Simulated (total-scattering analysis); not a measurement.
# Heating wurtzite CdS: what happens to the pair distribution function

432 atoms of wurtzite CdS were heated step by step at zero pressure. The method: classical molecular dynamics, Stillinger-Weber II-VI potential (Zhou et al., Phys. Rev. B 88, 085309 (2013)). On the left stands the X-ray G(r) at three temperatures, each an average over 5.2 ps, on the right the mean square displacement along one direction.

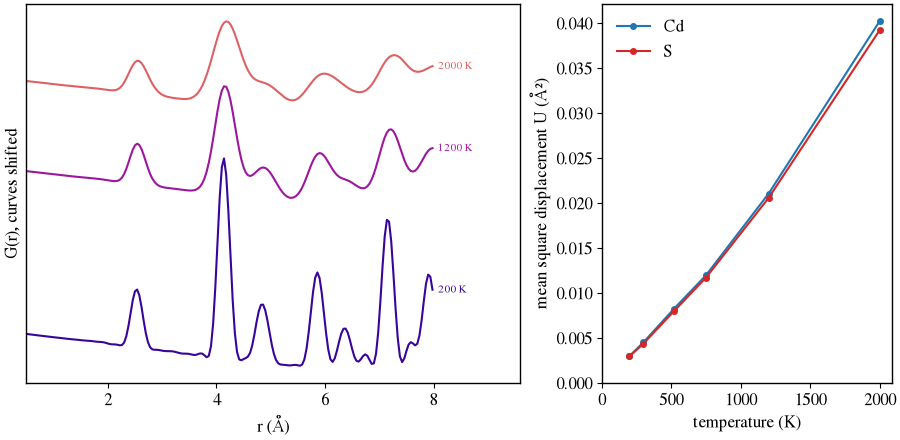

The peaks of G(r) are the distances between atoms; small ripples between them can come from the limited range of Q. Heating makes them wider and lower, since every atom swings further: U of Cd grows from 0.0030 Å² at 200 K to 0.040 Å² at 2000 K. Over that range T rises 10.0-fold and U 13.4-fold, more than in proportion, since the vibrations aren't quite harmonic. The motion is classical, so U goes to zero with the temperature; real atoms keep their zero-point motion. None of the runs shown melted in its few picoseconds. A small perfect crystal without a surface can be heated well beyond its melting point before it melts.

Values given without a source come from calculations.

Run time: 27 s on 1 thread of AMD EPYC 7R43 (Zen 3), shared host (LAMMPS, dynamics of 29091 steps in all, CdS, 432 atoms).
